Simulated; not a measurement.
# Relaxation around Zn on the C site in CaZnC₂O₆

Zn on the C site in CaZnC₂O₆, a crystal with space group R3̄: charge state −1, in a supercell of 80 atoms whose total spin moment was set to 1 μB. The atoms were relaxed with PBEsol.

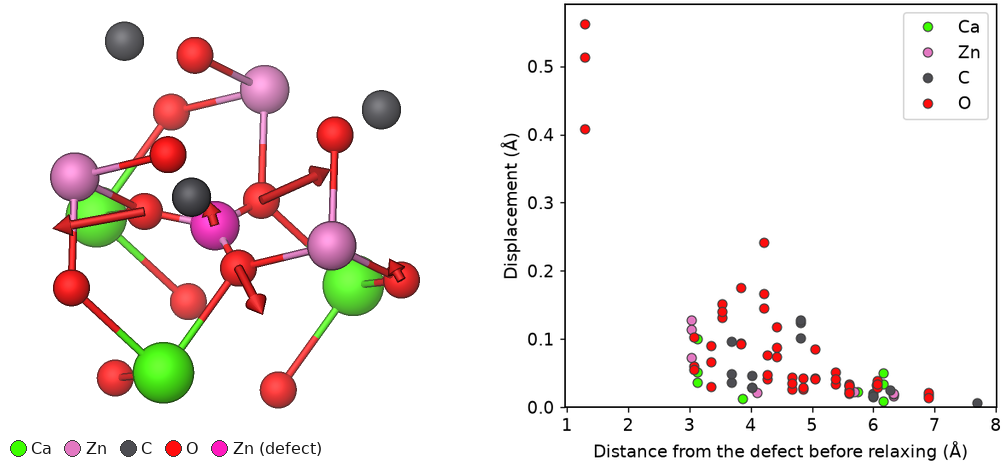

Left: the surroundings of the defect before relaxing, with arrows 3 times as long as the displacements. Right: how far each other atom moves.

The nearest neighbours of the Zn atom are three O. Their distance from it grows from 1.29 to 1.79 Å on average. Zn itself leaves the site's centre by 0.17 Å. The largest displacement of another atom is 0.56 Å; beyond 4.8 Å, half the shortest distance between a defect and its periodic image, no atom moves by more than 0.09 Å.

Run time: 4 min on 4 threads of Intel Xeon Platinum 8581C at 2.30GHz (Emerald Rapids), shared host (relaxation of atoms, PBEsol, spin-polarised, Ca8Zn9C15O48, 80 atoms, charge -1, k-mesh 1×1×1, cutoff 420 eV).
